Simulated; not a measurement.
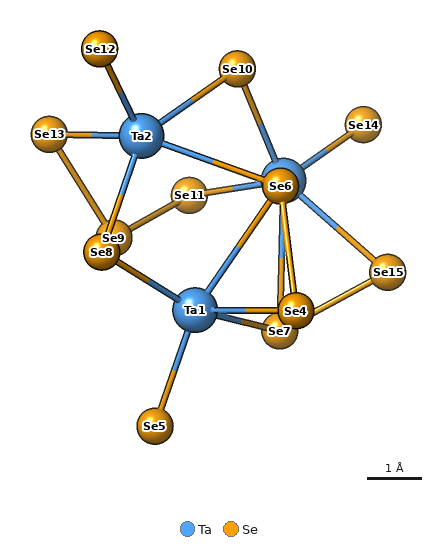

*The input geometry (ball-and-stick view, seen at a tilt; atoms are numbered from 1 in the order of the input). Sticks mark near contacts.*

Molecular dynamics of Ta3Se12 (part 1 of 2)

The run: molecular dynamics of Ta3Se12, multiplicity 2. Method and program: UKS PBE-d4/def2-SVP.

The geometry comes from this level: PBE-D4/def2-SVP. Figures and captions count atoms from 1; the log counts them from 0 in places.

## Input
```yaml
crystal:
  periodic: [false, false, false]
  atoms:
    - {symbol: Ta, position_ang: [-1.843460, -0.719635, -0.423187]}
    - {symbol: Ta, position_ang: [-0.394404, 1.968958, 1.170697]}
    - {symbol: Ta, position_ang: [1.803681, -0.815897, -0.102650]}
    - {symbol: Se, position_ang: [-2.111436, -2.226924, 1.484098]}
    - {symbol: Se, position_ang: [-3.366587, -1.335535, -2.065686]}
    - {symbol: Se, position_ang: [-0.111233, -0.709385, 1.897252]}
    - {symbol: Se, position_ang: [-0.004312, -2.348325, -1.645687]}
    - {symbol: Se, position_ang: [-2.790958, 1.404254, 0.525087]}
    - {symbol: Se, position_ang: [-0.153612, 1.211220, -1.942625]}
    - {symbol: Se, position_ang: [2.039320, 1.131800, 1.517216]}
    - {symbol: Se, position_ang: [2.096143, 0.413562, -2.293685]}
    - {symbol: Se, position_ang: [-0.602375, 3.600629, 2.782802]}
    - {symbol: Se, position_ang: [0.125685, 3.340654, -0.861855]}
    - {symbol: Se, position_ang: [4.040837, -1.525983, -0.051326]}
    - {symbol: Se, position_ang: [1.272711, -3.389373, 0.009550]}
basis:
  gaussian: {orbitals: def2-SVP, fitting: {mean_field: def2-universal-jkfit}}
magnetization: {spin_polarized: true, initial_magnetization: 1}
hamiltonian: {xc: {name: PBE}, dispersion: d4}
md: {timestep: 2 fs, n_steps: 25, ensemble: nve, temperature: 300, initial_velocities: maxwell_boltzmann, seed: 235}
scf: {omitted_lower_state_checks: [starts]}
```

Run on 2 CPU threads, shared host.

Launched with:
```bash
dft run in.yaml --threads 2 --pin off --events-out ev --progress --plain --max-ram 32768MiB --backend cuda --devices 0, --max-vram 18GiB
```

## Output
```
Functional definition: PBE
  name "PBE"
  cite "Perdew, Burke & Ernzerhof, Phys. Rev. Lett. 77, 3865 (1996) doi:10.1103/PhysRevLett.77.3865"
  parent pbe
  parameter kappa = 0.804
  parameter beta = 0.06672455060314922
  exchange = pbe_x(kappa = kappa, mu = beta*pi^2/3)
  correlation = pbe_c(beta = beta)
these checks for a lower state are left out or cut short: starts
3873 factors; integrals over basis functions are off by at most 5.1e-3 eV
mean field evaluation 1: about -788652.7550 eV, gradient 3.9e1 eV
mean field evaluation 2: about -788484.1939 eV, gradient 1.5e2 eV
mean field evaluation 4: about -788656.6713 eV, gradient 2.3e1 eV
mean field evaluation 8: about -788660.0114 eV, gradient 4.9e0 eV
mean field evaluation 16: about -788660.1637 eV, gradient 6.7e-2 eV
mean field evaluation 32: about -788660.1637 eV, gradient 5.6e-5 eV
mean field -788660.16373674 eV, -28982.7264442663 hartree, gradient 5.6e-5 eV, S^2 0.755030; 0 other end points of the search recorded, 0 dependent functions left out
the calculation of the forces begins
reference -788660.16380214 eV, -28982.7264466695 hartree; 224, 223 occupied and 256, 257 virtual orbitals, 3873 factors
md step     0: t =     0.00 fs  T =   300.0 K  F+E_penalty+E_count = -788662.11554453 eV  E_kin = 0.504114 eV  conserved = -788661.61143054 eV  (52 SCF iters)
these checks for a lower state are left out or cut short: starts, cluster_reference, orbital_swaps, neighbouring_geometries, increment
3873 factors; integrals over basis functions are off by at most 5.1e-3 eV
mean field -788660.16189176 eV, -28982.7263764647 hartree, gradient 1.8e-5 eV, S^2 0.754994; 0 other end points of the search recorded, 0 dependent functions left out
the calculation of the forces begins
reference -788660.16195718 eV, -28982.7263788688 hartree; 224, 223 occupied and 256, 257 virtual orbitals, 3873 factors
md step     1: t =     2.00 fs  T =   298.2 K  F+E_penalty+E_count = -788662.11249109 eV  E_kin = 0.501063 eV  conserved = -788661.61142800 eV  (47 SCF iters)
[... from here on the SCF iterations and repeated set-up lines of each step are left out, up to the last step ...]
md step     2: t =     4.00 fs  T =   293.2 K  F+E_penalty+E_count = -788662.10404419 eV  E_kin = 0.492633 eV  conserved = -788661.61141136 eV  (47 SCF iters)
md step     3: t =     6.00 fs  T =   285.1 K  F+E_penalty+E_count = -788662.09052209 eV  E_kin = 0.479145 eV  conserved = -788661.61137681 eV  (48 SCF iters)
md step     4: t =     8.00 fs  T =   274.4 K  F+E_penalty+E_count = -788662.07249860 eV  E_kin = 0.461171 eV  conserved = -788661.61132784 eV  (48 SCF iters)
md step     5: t =    10.00 fs  T =   261.6 K  F+E_penalty+E_count = -788662.05077531 eV  E_kin = 0.439509 eV  conserved = -788661.61126605 eV  (49 SCF iters)
md step     6: t =    12.00 fs  T =   247.1 K  F+E_penalty+E_count = -788662.02634710 eV  E_kin = 0.415154 eV  conserved = -788661.61119318 eV  (49 SCF iters)
md step     7: t =    14.00 fs  T =   231.6 K  F+E_penalty+E_count = -788662.00035555 eV  E_kin = 0.389236 eV  conserved = -788661.61111915 eV  (49 SCF iters)
md step     8: t =    16.00 fs  T =   216.0 K  F+E_penalty+E_count = -788661.97400123 eV  E_kin = 0.362957 eV  conserved = -788661.61104400 eV  (48 SCF iters)
md step     9: t =    18.00 fs  T =   200.9 K  F+E_penalty+E_count = -788661.94848319 eV  E_kin = 0.337506 eV  conserved = -788661.61097691 eV  (49 SCF iters)
md step    10: t =    20.00 fs  T =   186.9 K  F+E_penalty+E_count = -788661.92489835 eV  E_kin = 0.313980 eV  conserved = -788661.61091816 eV  (48 SCF iters)
md step    11: t =    22.00 fs  T =   174.5 K  F+E_penalty+E_count = -788661.90417991 eV  E_kin = 0.293305 eV  conserved = -788661.61087458 eV  (49 SCF iters)
md step    12: t =    24.00 fs  T =   164.4 K  F+E_penalty+E_count = -788661.88702230 eV  E_kin = 0.276175 eV  conserved = -788661.61084739 eV  (50 SCF iters)
md step    13: t =    26.00 fs  T =   156.5 K  F+E_penalty+E_count = -788661.87384980 eV  E_kin = 0.263007 eV  conserved = -788661.61084289 eV  (50 SCF iters)
md step    14: t =    28.00 fs  T =   151.1 K  F+E_penalty+E_count = -788661.86478153 eV  E_kin = 0.253928 eV  conserved = -788661.61085401 eV  (50 SCF iters)
md step    15: t =    30.00 fs  T =   148.1 K  F+E_penalty+E_count = -788661.85966100 eV  E_kin = 0.248781 eV  conserved = -788661.61087984 eV  (50 SCF iters)
md step    16: t =    32.00 fs  T =   147.1 K  F+E_penalty+E_count = -788661.85808063 eV  E_kin = 0.247165 eV  conserved = -788661.61091593 eV  (50 SCF iters)
md step    17: t =    34.00 fs  T =   147.9 K  F+E_penalty+E_count = -788661.85944092 eV  E_kin = 0.248480 eV  conserved = -788661.61096087 eV  (50 SCF iters)
md step    18: t =    36.00 fs  T =   150.0 K  F+E_penalty+E_count = -788661.86300861 eV  E_kin = 0.251998 eV  conserved = -788661.61101061 eV  (49 SCF iters)
md step    19: t =    38.00 fs  T =   152.9 K  F+E_penalty+E_count = -788661.86798479 eV  E_kin = 0.256926 eV  conserved = -788661.61105925 eV  (49 SCF iters)
md step    20: t =    40.00 fs  T =   156.2 K  F+E_penalty+E_count = -788661.87357323 eV  E_kin = 0.262469 eV  conserved = -788661.61110392 eV  (50 SCF iters)
md step    21: t =    42.00 fs  T =   159.4 K  F+E_penalty+E_count = -788661.87903176 eV  E_kin = 0.267890 eV  conserved = -788661.61114218 eV  (23 SCF iters)
md step    22: t =    44.00 fs  T =   162.2 K  F+E_penalty+E_count = -788661.88371396 eV  E_kin = 0.272542 eV  conserved = -788661.61117237 eV  (49 SCF iters)
md step    23: t =    46.00 fs  T =   164.2 K  F+E_penalty+E_count = -788661.88709832 eV  E_kin = 0.275903 eV  conserved = -788661.61119530 eV  (49 SCF iters)
md step    24: t =    48.00 fs  T =   165.2 K  F+E_penalty+E_count = -788661.88879484 eV  E_kin = 0.277588 eV  conserved = -788661.61120674 eV  (49 SCF iters)
these checks for a lower state are left out or cut short: starts, cluster_reference, orbital_swaps, neighbouring_geometries, increment
3873 factors; integrals over basis functions are off by at most 5.1e-3 eV
mean field -788659.97347297 eV, -28982.7194522018 hartree, gradient 2.3e-5 eV, S^2 0.755271; 0 other end points of the search recorded, 0 dependent functions left out
the calculation of the forces begins
reference -788659.97353876 eV, -28982.7194546194 hartree; 224, 223 occupied and 256, 257 virtual orbitals, 3873 factors
these checks for a lower state are left out or cut short: starts
3873 factors; integrals over basis functions are off by at most 5.1e-3 eV
mean field -788659.97347297 eV, -28982.7194522018 hartree, gradient 2.3e-5 eV, S^2 0.755271; 0 other end points of the search recorded, 0 dependent functions left out
the calculation of the forces begins
reference -788659.97353876 eV, -28982.7194546194 hartree; 224, 223 occupied and 256, 257 virtual orbitals, 3873 factors
md step    25: t =    50.00 fs  T =   165.1 K  F+E_penalty+E_count = -788661.88856186 eV  E_kin = 0.277351 eV  conserved = -788661.61121134 eV  (23 SCF iters)
```

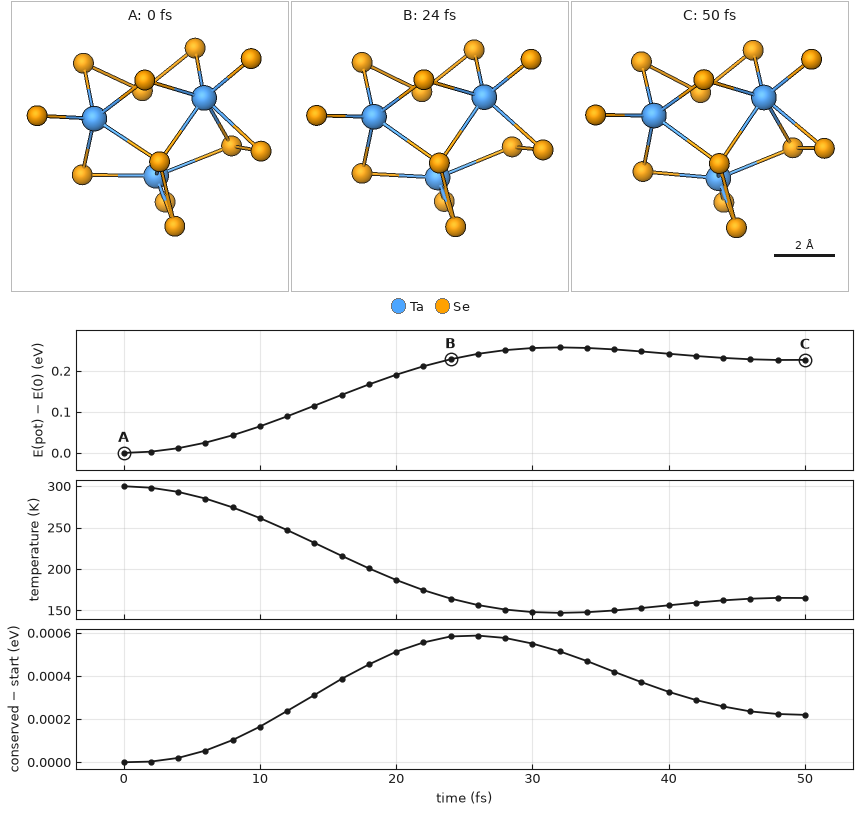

*Frames of the molecular dynamics (ball-and-stick, seen at a tilt) above the curves, on which the letters mark them.*

The trajectory kept here has 26 frames over 50 fs. The temperature starts at 300 K, ranges from 147 to 300 K and averages 156 K over the second half. The potential energy ends 0.227 eV above its first value. The conserved quantity stays within 0.00059 eV. After an unweighted best fit of the last frame on the first, the root-mean-square displacement is 0.09 Å, and Se15 has moved furthest (0.15 Å).

```
Total energy: -788661.88862765 eV, -28982.7898328379 hartree
Atom 0 at    -1.879024    -0.821868    -0.425295 Å, force     0.003503     0.904039    -0.210572 eV/Å
Atom 1 at    -0.311513     2.034945     1.161762 Å, force    -0.739640    -0.306550     0.082441 eV/Å
Atom 2 at     1.816092    -0.802396    -0.087608 Å, force    -0.471094    -0.292940     0.766051 eV/Å
Atom 3 at    -2.130306    -2.300205     1.487389 Å, force     0.000543     0.064127     0.186152 eV/Å
Atom 4 at    -3.426369    -1.297558    -2.115981 Å, force     0.267263    -0.072774     0.331162 eV/Å
Atom 5 at    -0.150817    -0.735448     1.952928 Å, force     0.273022     0.133492    -0.512074 eV/Å
Atom 6 at    -0.046457    -2.417252    -1.652869 Å, force     0.076764     0.145473     0.099618 eV/Å
Atom 7 at    -2.714710     1.445170     0.442122 Å, force     0.193193    -0.446428     0.040889 eV/Å
Atom 8 at    -0.241598     1.231816    -1.929618 Å, force     0.263918     0.113208     0.281465 eV/Å
Atom 9 at     2.064406     1.160724     1.585917 Å, force    -0.043680    -0.475186    -0.227769 eV/Å
Atom 10 at     2.016180     0.433136    -2.234306 Å, force     0.192124     0.170904    -0.503107 eV/Å
Atom 11 at    -0.617379     3.656971     2.777680 Å, force     0.110202    -0.092350    -0.121078 eV/Å
Atom 12 at     0.129616     3.425437    -0.862252 Å, force    -0.004844    -0.388324    -0.151512 eV/Å
Atom 13 at     4.037175    -1.551538    -0.021422 Å, force     0.050504     0.156486    -0.069894 eV/Å
Atom 14 at     1.377563    -3.432545    -0.083610 Å, force    -0.171778     0.386822     0.008228 eV/Å
Dipole moment:     0.381381    -0.218676    -0.300875 e Å
Checks for a lower state left out: starts
```

## Trajectory as extended XYZ (Å, eV, eV/Å), 14 of the 26 frames kept, from step=0 to step=25
```
15
Properties=species:S:1:pos:R:3:forces:R:3 step=0 time_fs=0.0 energy=-788662.11554 temperature=300.0
Ta   -1.8435   -0.7196   -0.4232    0.0263   0.0058   0.0141
Ta   -0.3944    1.9690    1.1707   -0.0195  -0.0104  -0.0277
Ta    1.8037   -0.8159   -0.1027   -0.0063  -0.0103  -0.0267
Se   -2.1114   -2.2269    1.4841    0.0038   0.0079   0.0011
Se   -3.3666   -1.3355   -2.0657   -0.0146  -0.0107  -0.0077
Se   -0.1112   -0.7094    1.8973    0.0139   0.0127   0.0065
Se   -0.0043   -2.3483   -1.6457   -0.0019   0.0073  -0.0104
Se   -2.7910    1.4043    0.5251    0.0115   0.0019  -0.0062
Se   -0.1536    1.2112   -1.9426    0.0011   0.0046   0.0076
Se    2.0393    1.1318    1.5172   -0.0063  -0.0140   0.0128
Se    2.0961    0.4136   -2.2937   -0.0105  -0.0034   0.0040
Se   -0.6024    3.6006    2.7828   -0.0006   0.0010   0.0170
Se    0.1257    3.3407   -0.8619    0.0034   0.0029  -0.0021
Se    4.0408   -1.5260   -0.0513   -0.0078  -0.0007   0.0084
Se    1.2727   -3.3894    0.0095    0.0075   0.0053   0.0094
15
Properties=species:S:1:pos:R:3:forces:R:3 step=2 time_fs=4.0 energy=-788662.10404 temperature=293.2
Ta   -1.8509   -0.7325   -0.4277    0.3341   0.3085   0.3315
Ta   -0.3856    1.9762    1.1709   -0.1376  -0.1424  -0.0910
Ta    1.8079   -0.8142   -0.1053   -0.2185  -0.0265   0.2096
Se   -2.1124   -2.2320    1.4824   -0.0132  -0.0197   0.0481
Se   -3.3620   -1.3284   -2.0604   -0.3088  -0.1399  -0.3022
Se   -0.1164   -0.7128    1.9053    0.0623   0.0469  -0.0872
Se   -0.0096   -2.3532   -1.6481    0.0567  -0.0232   0.0491
Se   -2.7879    1.4110    0.5190    0.1009  -0.0891  -0.0247
Se   -0.1611    1.2107   -1.9440    0.0045   0.0697   0.0682
Se    2.0413    1.1377    1.5245   -0.0043  -0.1048  -0.0392
Se    2.0875    0.4127   -2.2831    0.0524   0.0554  -0.1393
Se   -0.6038    3.6033    2.7807    0.0025   0.0687   0.0759
Se    0.1261    3.3503   -0.8603   -0.0022  -0.0743  -0.0468
Se    4.0365   -1.5276   -0.0485    0.1162  -0.0204  -0.0042
Se    1.2830   -3.3961    0.0037   -0.0451   0.0910  -0.0479
15
Properties=species:S:1:pos:R:3:forces:R:3 step=4 time_fs=8.0 energy=-788662.07250 temperature=274.4
Ta   -1.8580   -0.7452   -0.4320    0.6476   0.5985   0.6489
Ta   -0.3769    1.9833    1.1709   -0.2496  -0.2646  -0.1493
Ta    1.8120   -0.8125   -0.1077   -0.4213  -0.0480   0.4397
Se   -2.1134   -2.2371    1.4809   -0.0294  -0.0466   0.0946
Se   -3.3579   -1.3215   -2.0556   -0.6058  -0.2652  -0.6011
Se   -0.1214   -0.7161    1.9131    0.1067   0.0781  -0.1748
Se   -0.0147   -2.3581   -1.6504    0.1111  -0.0510   0.1030
Se   -2.7847    1.4175    0.5128    0.1811  -0.1742  -0.0403
Se   -0.1686    1.2104   -1.9451    0.0079   0.1281   0.1248
Se    2.0433    1.1435    1.5317   -0.0007  -0.1892  -0.0875
Se    2.0789    0.4120   -2.2729    0.1140   0.1161  -0.2843
Se   -0.6052    3.6060    2.7787    0.0052   0.1312   0.1301
Se    0.1266    3.3598   -0.8588   -0.0073  -0.1451  -0.0876
Se    4.0324   -1.5293   -0.0457    0.2368  -0.0392  -0.0160
Se    1.2932   -3.4026   -0.0022   -0.0962   0.1711  -0.1001
```

The run behind this (15 atoms in its input) needed 5 min of wall time on one NVIDIA H100 GPU, with 2 threads of AMD EPYC 7R13. The machine and GPU were shared, and the program was a development build.
